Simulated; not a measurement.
# Atoms in Hg₂WO₄

Hg₂WO₄, monoclinic, space group C2/c (No. 15), with a = 8.733 Å, b = 11.534 Å, c = 4.929 Å and β = 114.7°. The picture shows the structure after relaxing cell and atoms with PBEsol.

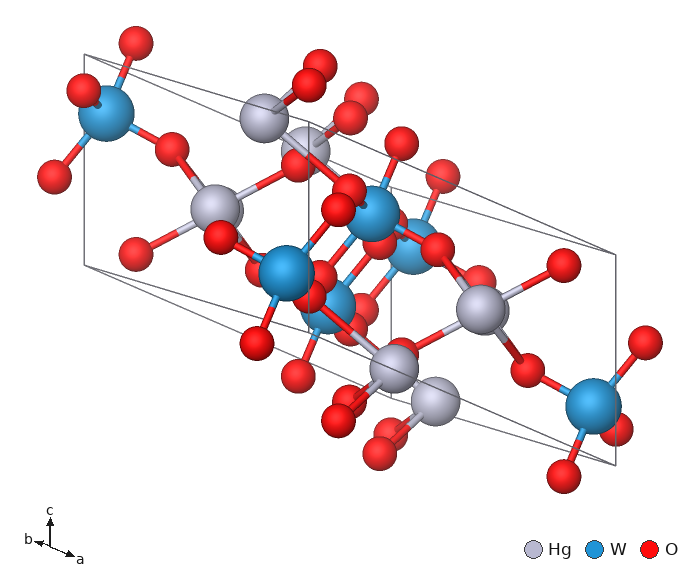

The frame is the conventional cell. Atoms beyond the cell are drawn where they complete the neighbours of those inside.

Each Hg has three O neighbours, one at 2.17 Å and two at 2.51–2.58 Å. Around each W lie four O, two at 1.77 Å and two at 1.91 Å. The bonds drawn link the atoms into layers; none run from one layer to the next.

With 4 formula units in a cell of 450.9 Å³ the density is 9.56 g/cm³. Whether Hg₂WO₄ takes this structure at room conditions isn't tested here.

Run time: 1.7 min on 4 threads of Arm Neoverse V1, shared host (cell relaxation, PBEsol, Hg2WO4, 14 atoms, k-mesh 4×4×6, cutoff 420 eV).
